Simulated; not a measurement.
# Single-point calculation of Be5Au

The run: single-point calculation of Be5Au (6 atoms in the cell). Method and program: DFT, revPBE, plane waves, PAW, no spin polarisation.

The structure derives from an entry of the Crystallography Open Database. Figures and captions count atoms from 1; the log counts them from 0 in places.

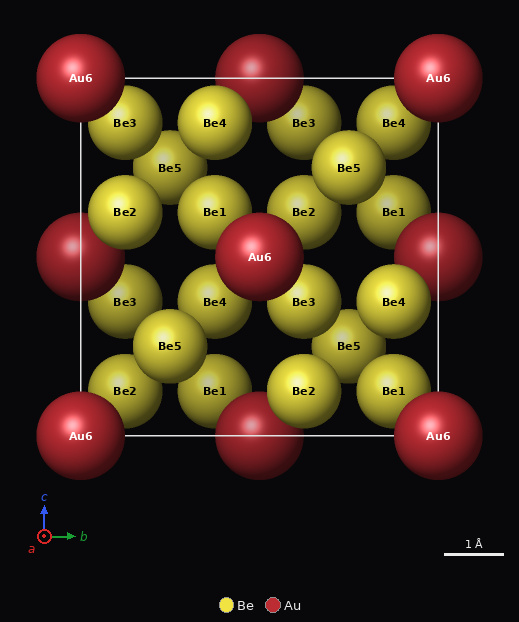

*The input geometry (spheres-only view of the cell 4 times as large as that of the calculation, set on its symmetry axes, along the a axis; atoms are numbered from 1 in the order of the input).*

Input file:
```yaml
crystal:
  lattice:
    - [4.3227500868, 0.0, 0.0]
    - [0.0, 4.3227500868, 0.0]
    - [2.1613750434, 2.1613750434, 3.0566458998]
  atoms:
    - { symbol: Be, position: [0.3753405005, 0.1260215014, 0.249318999] }
    - { symbol: Be, position: [0.3753405005, 0.6246594995, 0.249318999] }
    - { symbol: Be, position: [0.8739784986, 0.6246594995, 0.750681001] }
    - { symbol: Be, position: [0.3753405005, 0.6246594995, 0.750681001] }
    - { symbol: Be, position: [0.75, 0.25, 0.5] }
    - { symbol: Au, position: [0.0, 0.0, 0.0] }
kpoints:
  mp_grid: { grid: [8, 8, 11] }
hamiltonian:
  xc: revpbe
scf:
  occupations: { method: gaussian, width: 0.01 }
output:
  forces: true
  eigenvalues: true
  stress: true
```

Launch command:
```bash
dft run input.yaml --threads 4 --pin off --max-ram 10240MiB --backend cpu --events-out ev --progress --plain --runs-dir out
```

Output:
```
Warning: crystal.symmetry: narrowed to the stabiliser of the k-point mesh — unitary ops 24 → 2; excluded 22 operations that carry a point of the 8×8×11 mesh (shift [0, 0, 0]) off the mesh (the run samples exactly the mesh kpoints.mp_grid names, as under crystal.symmetry.detect: false, and its converged state has the mesh's symmetry, not the crystal's; ε∞, the Born charges and the force constants of a linear response (`dielectric:` by the response, `phonons.method: dfpt`) are averaged over those of the crystal's operations that the state keeps within a tolerance, where `mesh_tensors`, `unaveraged_element` or `gamma_mean_max_change_ev_ang2` stands beside them; a row that `dielectric.field_direction` solves alone is averaged likewise, with nothing beside; a Γ-centred mesh of equal divisions is mapped onto itself by every operation and keeps the whole group, as does a half-shifted one under kpoints.further_shifts: images)
Engine: dft, aarch64-unknown-linux-gnu
Pseudopotentials: kind: paw
Pseudopotential: Be, paw, valence charge 2, recommended cutoff 420 eV (normal), Be.paw
Pseudopotential: Au, paw, valence charge 19, recommended cutoff 420 eV (normal), Au.paw
Functional definition: revPBE
  parameter kappa = 1.245
  parameter beta = 0.06672455060314922
  exchange = pbe_x(kappa = kappa, mu = beta*pi^2/3)
  correlation = pbe_c(beta = beta)
Crystal: 6 atoms, lattice volume = 57.117 Å³
Basis set: ecut = 420 eV, 1139 PW (Γ), exchange–correlation on 60×60×60 points (8 copies of the dense FFT grid, shifted against one another)
Bands: 21, of which v1, the nominal top of the filled ones, is band 15 counted from 1 (14 counted from 0)
Symmetry: 2 space group operations
k-points: 201 of 704 (time reversal used)
Non-local potential: Be, projectors of the file, l = 0: 2, l = 1: 2, l = 2: 1
Non-local potential: Au, projectors of the file, l = 0: 3, l = 1: 2, l = 2: 2, l = 3: 1
PAW form: soft (Blöchl's): semilocal exchange-correlation on the pseudo side does not see the compensation charge
PAW frozen core: Be, regenerated for the run's functional, and the local potential with it (the file was generated under x = pbe(κ = 0.804, μ = 0.2195149727645171), c = pbe(β = 0.06672455060314922))
PAW frozen core: Au, regenerated for the run's functional, and the local potential with it (the file was generated under x = pbe(κ = 0.804, μ = 0.2195149727645171), c = pbe(β = 0.06672455060314922))
PAW one-centre angular grid: Be, 110 points (default); XC on 64 Gauss nodes
PAW one-centre angular grid: Au, 590 points (default); XC on 64 Gauss nodes
Initial density: superposition of atomic densities (neutral atoms: chi_scale 0, normalization atom), corrected by the library's trained network
Initial wavefunctions: pseudopotential atomic-orbital guess
Functional: x = revpbe(κ = 1.245, μ = 0.2195149727645171), c = pbe(β = 0.06672455060314922)
SCF iter   1: F=—  HF=-13627.115680 eV  |F-HF|=—  |Δ(HF+E_count)|=         —  Δρ=2.11e-3  dr2=2.38e-3  ethr=1.77e-3  ⟨swp⟩=6.2  Hψ=20355  notcnv=0
preconditioner: auto → Kerker (q_TF=auto, 2.437 Å⁻¹)  [metal: Δε(μ)=0.004 eV  Ē_g=10.069 eV  σ=0.010 eV  W_gap=0.22  n_scr=14 (ndim 8)  ℏωp=22.5 eV  f_vac=0.000  D(μ)=2.24/eV (n_scr^D=14)]
SCF iter   2: F=—  HF=-13627.115575 eV  |F-HF|=—  |Δ(HF+E_count)|=   1.05e-4  Δρ=1.11e-3  dr2=6.06e-4  ethr=8.20e-6  ⟨swp⟩=2.0  Hψ=7995  notcnv=0  defer=321
SCF iter   3: F=—  HF=-13627.115469 eV  |F-HF|=—  |Δ(HF+E_count)|=   1.06e-4  Δρ=3.29e-4  dr2=6.32e-5  ethr=2.09e-6  ⟨swp⟩=2.3  Hψ=5341  notcnv=0  defer=321
SCF iter   4: F=—  HF=-13627.115438 eV  |F-HF|=—  |Δ(HF+E_count)|=   3.17e-5  Δρ=5.12e-5  dr2=9.77e-7  ethr=2.18e-7  ⟨swp⟩=2.6  Hψ=5646  notcnv=0  defer=321
iter 5 did not close the SCF: its close was put off for the readings that it lacked (scf_convergence_deferred on its scf_iter line)
SCF iter   5: F=-13627.115437 eV  HF=-13627.115437 eV  |F-HF|=1.52e-9  |Δ(HF+E_count)|=   2.19e-7  Δρ=5.06e-6  dr2=1.09e-8  ethr=3.37e-9  ⟨swp⟩=2.6  Hψ=5950  notcnv=0  defer=321
SCF iter   6: F=-13627.115437 eV  HF=-13627.115437 eV  |F-HF|=2.06e-10  |Δ(HF+E_count)|=  6.04e-10  Δρ=8.62e-7  dr2=5.05e-10  ethr=3.74e-11  ⟨swp⟩=4.2  Hψ=14907  notcnv=0
SCF 1 converged in 6 iterations: F = -13627.115437 eV  dr2 = 5.05e-10
  greatest PAW one-centre occupation: 1.000 electrons in one spin orbital (limit 2), on the Au atom at site 5 (counted from 0), in its partial waves of l = 0
```

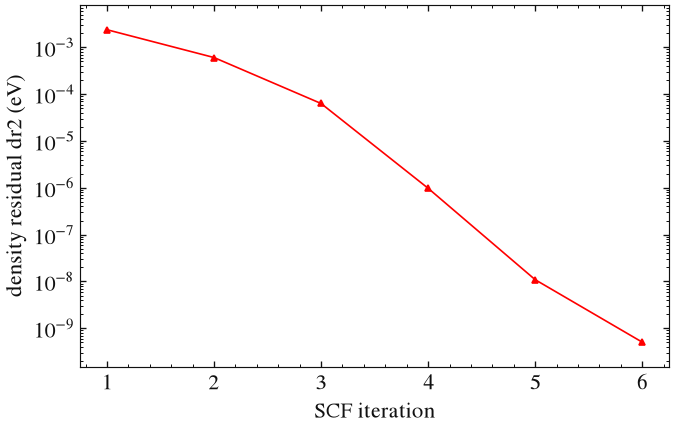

*Convergence of the self-consistent field: density residual dr2 against the SCF iteration.*

The residual falls at every step.

```
SCF converged after 6 iterations
Free energy (F): -13627.115437 eV
Harris-Foulkes:  -13627.115437 eV  (|F-HF|=2.06e-10)
Internal energy: -13627.115319 eV  (E = F + TS)
E sigma→0 (E₀):  -13627.115378 eV
Entropy (-TS):   -0.000119 eV (-0.020 meV/atom)
Fermi energy:    12.682249 eV
--- Per-component energies (eV) ---
  E_band       = -326.835213
  E_kinetic    = 704.865580
  E_local      = -2795.959370  (includes V_loc(G=0)·N_el)
  E_nonlocal   = 90.308247
  E_hartree    = 1208.712654
  E_xc         = -327.977015
  E_vxc        = -380.399746  (∫ρ·V_xc dr)
  E_paw        = -10014.770448  (= ΣΔE_a)
  E_vpaw       = -363.076740  (= ΣTr[D̂ρ^β])
  E_aug_tail   = 0.001416  (compensation charges beyond the density's cutoff)
  E_ewald      = -2492.232592
  E_core_change = -0.063789  (= ΣΔE_core)
  E_smearing   = -0.000119  (= −TS)
  E_closure    = 0.000000  (closes the sum)
  Σ components = -13627.115437   (vs F -13627.115437, Δ=0.00e0)
--- Forces (eV/Å), atoms counted from 1 ---
  atom   1  Be     0.00688442    -0.00278771     0.00283688
  atom   2  Be    -0.00114925     0.00361735     0.01174912
  atom   3  Be     0.00278771    -0.00688442    -0.00283688
  atom   4  Be    -0.00361735     0.00114925    -0.01174912
  atom   5  Be    -0.00706166     0.00706166     0.00000000
  atom   6  Au     0.00215208    -0.00215208     0.00000000
  max |Σ_I F_I| component: 4.05e-6 eV/Å
--- Stress (GPa, compression-positive) ---
        2.572962       0.201263       0.056212
        0.201263       2.572962       0.056212
        0.056212       0.056212       2.352368
  P = ⅓ Tr σ = 2.4994 GPa (24.994 kbar)
--- Band table (eV; the first three rows and the last of 201) ---
  k-point 0: bands = ["-95.0831", "-46.4944", "-46.4944", "-46.4921", "0.9481", "5.3418", "5.3430", "5.3430", "5.8050", "5.8062", "8.3883", "11.3018", "11.3029", "11.3037", "14.1224", "14.4757", "14.4758", "14.4758", "16.3320", "16.3324", "17.3426"]
  k-point 1: bands = ["-95.0831", "-46.4945", "-46.4944", "-46.4921", "1.0659", "5.2539", "5.3920", "5.3931", "5.7689", "5.8369", "8.3678", "10.8891", "10.8895", "11.1183", "13.5256", "14.5974", "14.9577", "14.9577", "16.2573", "16.3595", "17.4575"]
  k-point 2: bands = ["-95.0831", "-46.4947", "-46.4945", "-46.4922", "1.4149", "5.0685", "5.5404", "5.5415", "5.5923", "5.9216", "8.4096", "10.0601", "10.0604", "10.4482", "12.1529", "15.7045", "15.9375", "15.9378", "16.4448", "16.6966", "17.8395"]
  k-point 200: bands = ["-95.0831", "-46.4948", "-46.4948", "-46.4928", "3.5576", "4.5363", "4.9741", "6.0470", "6.2081", "6.4150", "6.4419", "7.8253", "7.8536", "9.3528", "11.1375", "16.7752", "17.4677", "17.8488", "18.7366", "19.2601", "20.0543"]
```

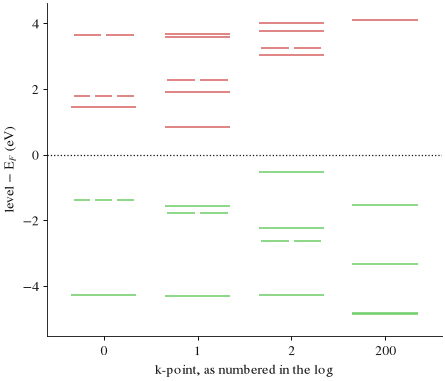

*Kohn–Sham levels near the Fermi level (dotted) at the few k-points that the log prints; levels within 0.02 eV of each other stand side by side.*

The system is metallic on the full mesh.

Results in brief:

```json
{"quantity": "outcome", "value": "converged"}
{"quantity": "space group (tolerance 0.01 Å)", "value": "F-43m (216)"}
{"quantity": "electrons treated", "value": "29"}
{"quantity": "free energy", "value": "−13627.1154 eV"}
{"quantity": "Fermi energy", "value": "12.682 eV"}
{"quantity": "gap on the k-point mesh", "value": "none (metallic)"}
{"quantity": "pressure", "value": "2.50 GPa"}
{"quantity": "largest force (length of the vector)", "value": "0.012 eV/Å"}
{"quantity": "hardware", "value": "4 threads of Arm Neoverse V2, 24 GiB of memory available, shared host"}
{"quantity": "wall time", "value": "4.3 s (CPU time 17 s)"}
{"quantity": "peak memory", "value": "0.54 GiB"}
```

Settings chosen away from the usual ones: hamiltonian.xc set to revpbe (from pbe); scf.occupations.width set to 0.01 (from 0.1); basis.ecutwfc removed. Warnings of the run: the k-point mesh lowers the symmetry that the run can use. Spin–orbit coupling is left out, which matters for Au.
